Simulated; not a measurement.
Run report: Y$_{4}$S$_{3}$N$_{2}$, field-gradient calculation

- system: Y$_{4}$S$_{3}$N$_{2}$ (18 atoms in the cell)
- method: DFT, PBE, plane waves, PAW, Ueff = 40 eV on Y d, no spin polarisation

The structure derives from a Materials Project entry. Some settings of this run were made unusual or wrong on purpose.

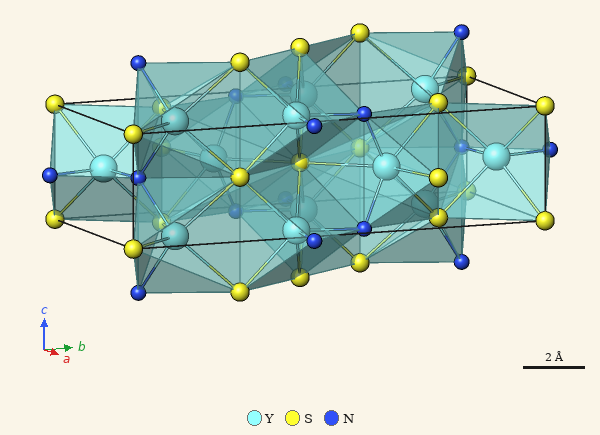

Fig. 1: The input geometry (polyhedral view of the cell of the calculation, seen slightly off an axis; polyhedra are completed across the faces of the cell).

**Input file**
```yaml
crystal:
  lattice:
    - [6.595966, 0.0, 0.0]
    - [0.0, 14.706708, 0.0]
    - [0.0, 0.0, 3.827462]
  atoms:
    - { symbol: "Y", position: [0.713439, 0.936493, 0.5] }
    - { symbol: "Y", position: [0.286561, 0.063507, 0.5] }
    - { symbol: "Y", position: [0.213439, 0.563507, 0.0] }
    - { symbol: "Y", position: [0.786561, 0.436493, 0.0] }
    - { symbol: "Y", position: [0.785265, 0.655477, 0.5] }
    - { symbol: "Y", position: [0.214735, 0.344523, 0.5] }
    - { symbol: "Y", position: [0.285265, 0.844523, 0.0] }
    - { symbol: "Y", position: [0.714735, 0.155477, 0.0] }
    - { symbol: S, position: [0.5, 0.5, 0.5] }
    - { symbol: S, position: [0.0, 0.0, 0.0] }
    - { symbol: S, position: [0.797829, 0.297591, 0.5] }
    - { symbol: S, position: [0.202171, 0.702409, 0.5] }
    - { symbol: S, position: [0.297829, 0.202409, 0.0] }
    - { symbol: S, position: [0.702171, 0.797591, 0.0] }
    - { symbol: "N", position: [0.623537, 0.083885, 0.5] }
    - { symbol: "N", position: [0.376463, 0.916115, 0.5] }
    - { symbol: "N", position: [0.123537, 0.416115, 0.0] }
    - { symbol: "N", position: [0.876463, 0.583885, 0.0] }
kpoints:
  mp_grid: { grid: [4, 2, 7] }
scf:
  occupations: { method: fermi_dirac, width: 0.02 }
  max_iter: 80
hamiltonian:
  xc: pbe
  pseudopotentials: { kind: paw }
  hubbard: { sites: [{ species: "Y", l: d, u_eff: 40.0 }] }
output:
  forces: true
  stress: true
  populations: true
  efg:
    quadrupole_moments_barn: { S: -0.0694, "N": 0.02044 }
    contact_densities: true
```

Command:
```bash
dft run input.yaml --threads 2 --pin off --max-ram 5120MiB --backend cpu --events-out ev --progress --plain --runs-dir out
```

**What the program printed**
```
Y: projections on atomic orbitals take those of the free atom [Ar 3d10] 4s2 4p6 4d1 5s2, of charge +0.00 (hamiltonian.pseudopotentials.projection_atoms); the dataset's partial waves leave at most 3.7e-6 of an orbital's norm unspanned inside its sphere
S: projections on atomic orbitals take those of the free atom [Ne] 3s2 3p4, of charge +0.00 (hamiltonian.pseudopotentials.projection_atoms); the dataset's partial waves leave at most 1.6e-7 of an orbital's norm unspanned inside its sphere
N: projections on atomic orbitals take those of the free atom [He] 2s2 2p3, of charge +0.00 (hamiltonian.pseudopotentials.projection_atoms); the dataset's partial waves leave at most 9.3e-9 of an orbital's norm unspanned inside its sphere
Y: output.efg is read without spin–orbit coupling, which moves field gradients at and beside such atoms by some per cent and up to a factor of two; PAW files take it under magnetization.noncollinear and magnetization.spin_orbit
Engine: dft, aarch64-unknown-linux-gnu
Pseudopotentials: kind: paw
Pseudopotential: Y, paw, valence charge 11, recommended cutoff 420 eV (normal), Y.paw
Pseudopotential: S, paw, valence charge 6, recommended cutoff 420 eV (normal), S.paw
Pseudopotential: N, paw, valence charge 5, recommended cutoff 420 eV (normal), N.paw
Functional definition: PBE
  parameter kappa = 0.804
  parameter beta = 0.06672455060314922
  exchange = pbe_x(kappa = kappa, mu = beta*pi^2/3)
  correlation = pbe_c(beta = beta)
Crystal: 18 atoms, lattice volume = 371.283 Å³
Basis set: ecut = 420 eV, 7263 PW (Γ), exchange–correlation on 90×200×54 points (8 copies of the dense FFT grid, shifted against one another)
Bands: 90, of which v1, the nominal top of the filled ones, is band 72 counted from 1 (71 counted from 0)
Symmetry: 8 space group operations
Space group: Pnnm (ITA 58), of the structure as read, at distance tolerance 7.2e-5 Å
k-points: 24 of 56
Non-local potential: Y, projectors of the file, l = 0: 3, l = 1: 2, l = 2: 2, l = 3: 1
Non-local potential: S, projectors of the file, l = 0: 2, l = 1: 2, l = 2: 2
Non-local potential: N, projectors of the file, l = 0: 2, l = 1: 2, l = 2: 1
PAW form: soft (Blöchl's): semilocal exchange-correlation on the pseudo side does not see the compensation charge
PAW one-centre angular grid: Y, 590 points (default); XC on 64 Gauss nodes
PAW one-centre angular grid: S, 110 points (default); XC on 64 Gauss nodes
PAW one-centre angular grid: N, 110 points (default); XC on 64 Gauss nodes
Initial density: superposition of atomic densities (chi_scale 0.1, normalization cell, long waves of neutral atoms under a Hubbard term (reshape's long-wave potential 0.01 eV rms, cloud 2.95 Å wide))
Initial wavefunctions: pseudopotential atomic-orbital guess
Functional: x = pbe(κ = 0.804, μ = 0.2195149727645171), c = pbe(β = 0.06672455060314922)
SCF iter   1: F=—  HF=-37675.235625 eV  |F-HF|=—  |Δ(HF+E_count)|=         —  Δρ=1.25e-1  dr2=8.84e1  ethr=3.10e-3  ⟨swp⟩=13.0  Hψ=13658  notcnv=0  defer=102
preconditioner: auto → Resta (q_TF=auto, 2.330 Å⁻¹)  ε∞=3.1  [insulator: Δε(μ)=3.278 eV  Ē_g=11.881 eV  σ=0.020 eV  W_gap=1.00  n_scr=84 (ndim 8)  ℏωp=17.2 eV  f_vac=0.000  D(μ)=0.00/eV (n_scr^D=0)  ε∞_Penn≈3.1]
SCF iter   2: F=—  HF=-37655.871358 eV  |F-HF|=—  |Δ(HF+E_count)|=    1.94e1  Δρ=4.49e-2  dr2=6.51e0  ethr=3.10e-3  ⟨swp⟩=5.7  Hψ=6333  notcnv=0  defer=289
SCF iter   3: F=—  HF=-37656.203310 eV  |F-HF|=—  |Δ(HF+E_count)|=   3.32e-1  Δρ=1.95e-2  dr2=1.72e0  ethr=3.10e-3  ⟨swp⟩=3.8  Hψ=4556  notcnv=0  defer=289
SCF iter   4: F=—  HF=-37656.515921 eV  |F-HF|=—  |Δ(HF+E_count)|=   3.13e-1  Δρ=5.59e-3  dr2=1.34e-1  ethr=1.19e-3  ⟨swp⟩=4.0  Hψ=4811  notcnv=0  defer=289
SCF iter   5: F=—  HF=-37656.515054 eV  |F-HF|=—  |Δ(HF+E_count)|=   8.68e-4  Δρ=1.61e-3  dr2=1.17e-2  ethr=9.29e-5  ⟨swp⟩=3.8  Hψ=3951  notcnv=0  defer=289
SCF iter   6: F=—  HF=-37656.518275 eV  |F-HF|=—  |Δ(HF+E_count)|=   3.22e-3  Δρ=3.94e-4  dr2=8.89e-4  ethr=8.09e-6  ⟨swp⟩=3.9  Hψ=4324  notcnv=0  defer=289
SCF iter   7: F=—  HF=-37656.518626 eV  |F-HF|=—  |Δ(HF+E_count)|=   3.51e-4  Δρ=9.69e-5  dr2=5.16e-5  ethr=6.17e-7  ⟨swp⟩=3.5  Hψ=4197  notcnv=0  defer=289
SCF iter   8: F=—  HF=-37656.517953 eV  |F-HF|=—  |Δ(HF+E_count)|=   6.73e-4  Δρ=2.73e-5  dr2=4.94e-6  ethr=3.58e-8  ⟨swp⟩=3.9  Hψ=4531  notcnv=0  defer=289
SCF iter   9: F=—  HF=-37656.517953 eV  |F-HF|=—  |Δ(HF+E_count)|=   4.98e-7  Δρ=6.54e-6  dr2=2.96e-7  ethr=3.43e-9  ⟨swp⟩=4.0  Hψ=4017  notcnv=0  defer=289
SCF iter  10: F=-37656.517953 eV  HF=-37656.517953 eV  |F-HF|=4.46e-9  |Δ(HF+E_count)|=   4.32e-8  Δρ=1.80e-6  dr2=1.77e-8  ethr=6.94e-11  ⟨swp⟩=26.1  Hψ=16931  notcnv=0
SCF 1 converged in 10 iterations: F = -37656.517953 eV  dr2 = 1.77e-8
  greatest PAW one-centre occupation: 0.994 electrons in one spin orbital (limit 2), on the Y atom at site 1 (counted from 0), in its partial waves of l = 0
```

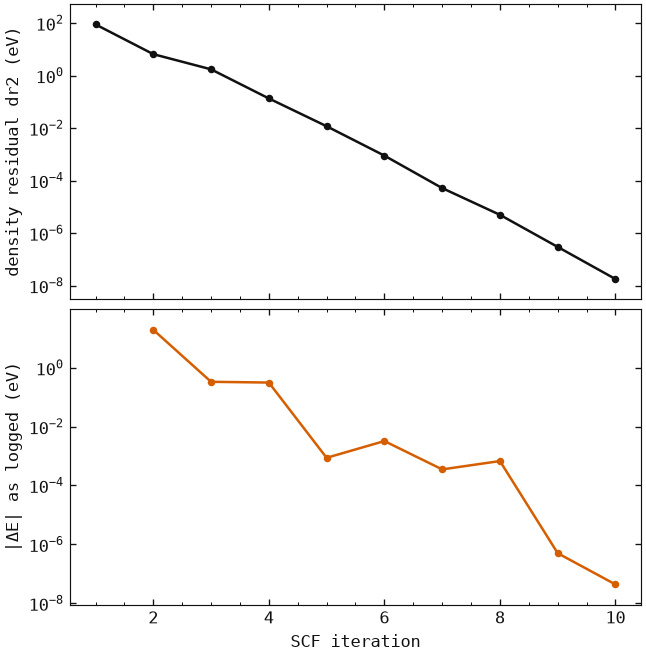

Fig. 2: Convergence of the self-consistent field: density residual dr2 and size of the energy change against the SCF iteration. The residual falls at every step.

```
SCF converged after 10 iterations
Free energy (F): -37656.517953 eV
Harris-Foulkes:  -37656.517953 eV  (|F-HF|=4.46e-9)
Internal energy: -37656.517953 eV  (E = F + TS)
E sigma→0 (E₀):  -37656.517953 eV
Entropy (-TS):   -0.000000 eV (-0.000 meV/atom)
Fermi energy:    12.133634 eV
--- Per-component energies (eV) ---
  E_band       = -686.786619
  E_kinetic    = 3739.323561
  E_local      = -6867.274561  (includes V_loc(G=0)·N_el)
  E_nonlocal   = 762.354669
  E_hartree    = 2327.391892
  E_xc         = -2252.952153
  E_vxc        = -2475.878063  (∫ρ·V_xc dr)
  E_hubbard    = 37.875894  (on-site DFT+U / exact-exchange correction)
  E_vhub       = 36.614738  (the Hubbard potential's part of the band-sum identity)
  E_paw        = -26718.082826  (= ΣΔE_a)
  E_vpaw       = -536.705533  (= ΣTr[D̂ρ^β])
  E_aug_tail   = 0.000444  (compensation charges beyond the density's cutoff)
  E_ewald      = -8685.154873
  E_smearing   = -0.000000  (= −TS)
  E_closure    = 0.000000  (closes the sum)
  Σ components = -37656.517953   (vs F -37656.517953, Δ=0.00e0)
--- Forces (eV/Å), atoms counted from 1 ---
  atom   1  Y      3.75622966    -2.05381081    -0.00000000
  atom   2  Y     -3.75622966     2.05381081     0.00000000
  atom   3  Y      3.75622966     2.05381081     0.00000000
  atom   4  Y     -3.75622966    -2.05381081    -0.00000000
  atom   5  Y     -2.90262173     2.82772466     0.00000000
  atom   6  Y      2.90262173    -2.82772466    -0.00000000
  atom   7  Y     -2.90262173    -2.82772466    -0.00000000
  atom   8  Y      2.90262173     2.82772466     0.00000000
  atom   9  S      0.00000000     0.00000000     0.00000000
  atom  10  S      0.00000000    -0.00000000    -0.00000000
  atom  11  S     -0.96467985    -0.73184995    -0.00000000
  atom  12  S      0.96467985     0.73184995     0.00000000
  atom  13  S     -0.96467985     0.73184995     0.00000000
  atom  14  S      0.96467985    -0.73184995    -0.00000000
  atom  15  N      0.56750621     0.19677550     0.00000000
  atom  16  N     -0.56750621    -0.19677550    -0.00000000
  atom  17  N      0.56750621    -0.19677550    -0.00000000
  atom  18  N     -0.56750621     0.19677550     0.00000000
  max |Σ_I F_I| component: 4.44e-16 eV/Å
--- Stress (GPa, compression-positive) ---
       55.453339       0.000000       0.000000
        0.000000      64.547887       0.000000
        0.000000       0.000000      64.668065
  P = ⅓ Tr σ = 61.5564 GPa (615.564 kbar)
--- PAW observables at the nuclei: V_zz in 10²¹ V/m², potentials from the cell's mean, atoms counted from 1 ---
  atom   1  Y  V_zz =   +17.505618   η = 0.4796   by run symmetry: allowed
            electrostatic potential = -5713.452383 V   contact ρ = 443925.983203 e/Å³
  atom   2  Y  V_zz =   +17.505618   η = 0.4796   by run symmetry: allowed
            electrostatic potential = -5713.452383 V   contact ρ = 443925.983203 e/Å³
  atom   3  Y  V_zz =   +17.505618   η = 0.4796   by run symmetry: allowed
            electrostatic potential = -5713.452383 V   contact ρ = 443925.983203 e/Å³
  atom   4  Y  V_zz =   +17.505618   η = 0.4796   by run symmetry: allowed
            electrostatic potential = -5713.452383 V   contact ρ = 443925.983203 e/Å³
  atom   5  Y  V_zz =   -23.296350   η = 0.4158   by run symmetry: allowed
            electrostatic potential = -5713.463952 V   contact ρ = 443924.853712 e/Å³
  atom   6  Y  V_zz =   -23.296350   η = 0.4158   by run symmetry: allowed
            electrostatic potential = -5713.463952 V   contact ρ = 443924.853712 e/Å³
  atom   7  Y  V_zz =   -23.296350   η = 0.4158   by run symmetry: allowed
            electrostatic potential = -5713.463952 V   contact ρ = 443924.853712 e/Å³
  atom   8  Y  V_zz =   -23.296350   η = 0.4158   by run symmetry: allowed
            electrostatic potential = -5713.463952 V   contact ρ = 443924.853712 e/Å³
  atom   9  S  V_zz =    +1.406425   η = 0.5708   by run symmetry: allowed   C_q = -2.3601 MHz
            electrostatic potential = -1640.404466 V   contact ρ = 19769.035467 e/Å³
  atom  10  S  V_zz =    +1.406425   η = 0.5708   by run symmetry: allowed   C_q = -2.3601 MHz
            electrostatic potential = -1640.404466 V   contact ρ = 19769.035467 e/Å³
  atom  11  S  V_zz =    -2.260283   η = 0.0149   by run symmetry: allowed   C_q = +3.7929 MHz
            electrostatic potential = -1640.476648 V   contact ρ = 19768.502993 e/Å³
  atom  12  S  V_zz =    -2.260283   η = 0.0149   by run symmetry: allowed   C_q = +3.7929 MHz
            electrostatic potential = -1640.476648 V   contact ρ = 19768.502993 e/Å³
  atom  13  S  V_zz =    -2.260283   η = 0.0149   by run symmetry: allowed   C_q = +3.7929 MHz
            electrostatic potential = -1640.476648 V   contact ρ = 19768.502993 e/Å³
  atom  14  S  V_zz =    -2.260283   η = 0.0149   by run symmetry: allowed   C_q = +3.7929 MHz
            electrostatic potential = -1640.476648 V   contact ρ = 19768.502993 e/Å³
  atom  15  N  V_zz =    +0.632591   η = 0.3413   by run symmetry: allowed   C_q = +0.3126 MHz
            electrostatic potential = -524.239967 V   contact ρ = 1417.018003 e/Å³
  atom  16  N  V_zz =    +0.632591   η = 0.3413   by run symmetry: allowed   C_q = +0.3126 MHz
            electrostatic potential = -524.239967 V   contact ρ = 1417.018003 e/Å³
  atom  17  N  V_zz =    +0.632591   η = 0.3413   by run symmetry: allowed   C_q = +0.3126 MHz
            electrostatic potential = -524.239967 V   contact ρ = 1417.018003 e/Å³
  atom  18  N  V_zz =    +0.632591   η = 0.3413   by run symmetry: allowed   C_q = +0.3126 MHz
            electrostatic potential = -524.239967 V   contact ρ = 1417.018003 e/Å³
--- Band table (eV; the first three rows and the last of 24) ---
  k-point 0: bands = ["-34.6258", "-34.6128", "-34.4812", "-34.4450", "-34.4385", "-34.4024", "-34.3909", "-34.2986", "-14.7053", "-14.6865", "-14.6826", "-14.6807", "-14.6498", "-14.6494", "-14.5847", "-14.5514", "-14.5396", "-14.5386", "-14.4541", "-14.4529", "-14.4076", "-14.3997", "-14.3525", "-14.3407", "-14.3390", "-14.3272", "-14.3189", "-14.3185", "-14.1061", "-14.1049", "-14.1043", "-14.1037", "-2.3776", "-1.8632", "-1.7795", "-0.7312", "-0.4672", "-0.4359", "0.7790", "0.8400", "1.6664", "1.7141", "6.4125", "6.5827", "7.2506", "7.3224", "7.3569", "7.3948", "7.6750", "7.7976", "7.9527", "8.5137", "8.8865", "8.8874", "9.1564", "9.3698", "9.3880", "9.3973", "9.4746", "9.5729", "9.8259", "10.4706", "10.6092", "10.8456", "10.9110", "11.1920", "11.4810", "11.6180", "11.6358", "11.7182", "11.7805", "11.8491", "12.3639", "13.6682", "14.4452", "15.2174", "15.2196", "15.6110", "16.8715", "16.8868", "16.9281", "17.5335", "17.6193", "17.7127", "18.2638", "18.2750", "18.3545", "18.7017", "19.1523", "19.3196"]
  k-point 1: bands = ["-34.6178", "-34.5961", "-34.5108", "-34.4593", "-34.4579", "-34.4424", "-34.4058", "-34.3347", "-14.7114", "-14.7032", "-14.6629", "-14.6598", "-14.6568", "-14.6508", "-14.5509", "-14.5325", "-14.5164", "-14.5154", "-14.4519", "-14.4500", "-14.4045", "-14.3935", "-14.3588", "-14.3454", "-14.3402", "-14.3305", "-14.3303", "-14.3249", "-14.1277", "-14.1227", "-14.1153", "-14.1088", "-2.1975", "-1.6247", "-1.5148", "-0.4839", "-0.2224", "-0.2098", "0.9062", "1.0181", "1.7005", "1.8120", "6.5579", "6.7063", "7.3904", "7.4330", "7.4641", "7.5105", "7.6529", "7.6900", "8.1233", "8.1783", "8.1924", "8.6217", "8.8247", "8.8684", "8.9973", "9.0909", "9.3805", "9.4777", "10.1489", "10.3976", "10.8680", "11.0655", "11.0889", "11.1849", "11.3288", "11.3553", "11.3965", "11.4487", "11.8042", "11.8408", "13.2335", "14.2891", "14.9284", "15.5849", "15.9106", "16.0751", "16.6731", "16.8446", "16.8991", "17.0762", "17.6594", "17.8337", "18.0806", "18.1238", "18.4135", "18.6202", "18.7326", "18.9430"]
  k-point 2: bands = ["-34.5802", "-34.5593", "-34.5416", "-34.5405", "-34.4557", "-34.4489", "-34.3809", "-34.3783", "-14.7627", "-14.7604", "-14.7112", "-14.7046", "-14.6276", "-14.6252", "-14.5025", "-14.4986", "-14.4801", "-14.4736", "-14.4543", "-14.4472", "-14.3939", "-14.3869", "-14.3829", "-14.3603", "-14.3581", "-14.3563", "-14.3258", "-14.3249", "-14.1930", "-14.1760", "-14.1574", "-14.1396", "-1.6804", "-1.0628", "-0.9024", "-0.0884", "0.1051", "0.1500", "1.0664", "1.4219", "1.8204", "1.9843", "6.8879", "6.9591", "6.9811", "7.2693", "7.3659", "7.4834", "7.6118", "7.7247", "7.7407", "8.0483", "8.1723", "8.1786", "8.1839", "8.4500", "8.6373", "9.0187", "9.3311", "9.3355", "9.9229", "10.3191", "10.5713", "10.8951", "10.9702", "11.0814", "11.1202", "11.2278", "11.5900", "11.6096", "11.6363", "11.6509", "14.4863", "15.3805", "15.5789", "15.5949", "15.7509", "15.9962", "16.3049", "16.8243", "16.9297", "17.1947", "17.2790", "17.4703", "17.8334", "17.8757", "18.1727", "18.3187", "18.5304", "18.9361"]
  k-point 23: bands = ["-34.5395", "-34.5395", "-34.4834", "-34.4834", "-34.3713", "-34.3713", "-34.3392", "-34.3392", "-14.8214", "-14.8214", "-14.7730", "-14.7730", "-14.6480", "-14.6480", "-14.5109", "-14.5109", "-14.4768", "-14.4768", "-14.4688", "-14.4688", "-14.3852", "-14.3852", "-14.3849", "-14.3849", "-14.3699", "-14.3699", "-14.3342", "-14.3342", "-14.2489", "-14.2489", "-14.1958", "-14.1958", "-0.6090", "-0.6090", "-0.3787", "-0.3787", "0.2545", "0.2545", "1.2677", "1.2677", "1.8671", "1.8671", "6.6925", "6.6925", "6.8443", "6.8443", "6.9829", "6.9829", "7.3703", "7.3703", "8.1155", "8.1155", "8.3311", "8.3311", "8.8759", "8.8759", "8.8783", "8.8783", "9.2945", "9.2945", "10.4160", "10.4160", "10.5031", "10.5031", "10.8842", "10.8842", "11.0912", "11.0912", "11.3938", "11.3938", "11.5331", "11.5331", "14.6014", "14.6014", "15.0842", "15.0842", "15.8762", "15.8762", "16.3032", "16.3032", "16.9727", "16.9727", "17.1947", "17.1947", "17.3372", "17.3372", "17.4427", "17.4427", "17.8657", "17.8657"]
Occupation matrices written to [file]
--- Löwdin populations: 18 sites ---
  site symbol       q [e]
     0      Y      8.8873
     1      Y      8.8873
     2      Y      8.8873
     3      Y      8.8873
     4      Y      8.8654
     5      Y      8.8654
     6      Y      8.8654
     7      Y      8.8654
     8      S      7.2861
     9      S      7.2861
    10      S      7.2921
    11      S      7.2921
    12      S      7.2921
    13      S      7.2921
    14      N      6.7862
    15      N      6.7862
    16      N      6.7862
    17      N      6.7862
  spilling = 0.014613 (of n_electrons = 144.000000)
```

**File populations.tsv**
```
# site	symbol	l	j	q
# orbitals = lowdin
# n_electrons = 144.000000
# spilling = 0.014613
# projection_atom_Y: [Ar 3d10] 4s2 4p6 4d1 5s2
# projection_atom_S: [Ne] 3s2 3p4
# projection_atom_N: [He] 2s2 2p3
0	Y	0_4S	-	1.966077
0	Y	0_5S	-	0.674387
0	Y	1_4P	-	5.982603
0	Y	2_4D	-	0.264210
1	Y	0_4S	-	1.966077
1	Y	0_5S	-	0.674387
1	Y	1_4P	-	5.982603
1	Y	2_4D	-	0.264210
2	Y	0_4S	-	1.966077
2	Y	0_5S	-	0.674387
2	Y	1_4P	-	5.982603
2	Y	2_4D	-	0.264210
3	Y	0_4S	-	1.966077
3	Y	0_5S	-	0.674387
3	Y	1_4P	-	5.982603
3	Y	2_4D	-	0.264210
4	Y	0_4S	-	1.970979
4	Y	0_5S	-	0.670473
4	Y	1_4P	-	5.986065
4	Y	2_4D	-	0.237853
5	Y	0_4S	-	1.970979
5	Y	0_5S	-	0.670473
5	Y	1_4P	-	5.986065
5	Y	2_4D	-	0.237853
6	Y	0_4S	-	1.970979
6	Y	0_5S	-	0.670473
6	Y	1_4P	-	5.986065
6	Y	2_4D	-	0.237853
7	Y	0_4S	-	1.970979
7	Y	0_5S	-	0.670473
7	Y	1_4P	-	5.986065
7	Y	2_4D	-	0.237853
8	S	0_3S	-	1.828763
8	S	1_3P	-	5.457297
9	S	0_3S	-	1.828763
9	S	1_3P	-	5.457297
10	S	0_3S	-	1.826240
10	S	1_3P	-	5.465874
11	S	0_3S	-	1.826240
11	S	1_3P	-	5.465874
12	S	0_3S	-	1.826240
12	S	1_3P	-	5.465874
13	S	0_3S	-	1.826240
13	S	1_3P	-	5.465874
14	N	0_2S	-	1.719376
14	N	1_2P	-	5.066775
15	N	0_2S	-	1.719376
15	N	1_2P	-	5.066775
16	N	0_2S	-	1.719376
16	N	1_2P	-	5.066775
17	N	0_2S	-	1.719376
17	N	1_2P	-	5.066775
```

**Outcome**

```json
{"quantity": "outcome", "value": "converged"}
{"quantity": "space group (tolerance 0.01 Å)", "value": "Pnnm (58)"}
{"quantity": "electrons treated", "value": "144"}
{"quantity": "free energy", "value": "−37656.5180 eV"}
{"quantity": "Fermi energy", "value": "12.134 eV"}
{"quantity": "pressure", "value": "61.56 GPa"}
{"quantity": "field gradient V_zz (10²¹ V/m²)", "value": "Y 17.51, Y 17.51, Y 17.51, Y 17.51, Y −23.30, Y −23.30, Y −23.30, Y −23.30 (the first 8 of 18 sites)"}
{"quantity": "largest force (length of the vector)", "value": "4.281 eV/Å"}
{"quantity": "hardware", "value": "2 threads of Arm Neoverse V2, 112 GiB of memory available, shared host"}
{"quantity": "wall time", "value": "68 s (CPU time 2.2 min)"}
{"quantity": "peak memory", "value": "1.6 GiB"}
```

**What went wrong**

This input holds a deliberate fault: an enormous or negative U (`hamiltonian.hubbard`). Such a U drives the occupations to unphysical values. The run converged all the same; its numbers are those of the faulty input and shouldn't be used. Warnings of the run: the field gradients leave out spin–orbit coupling.
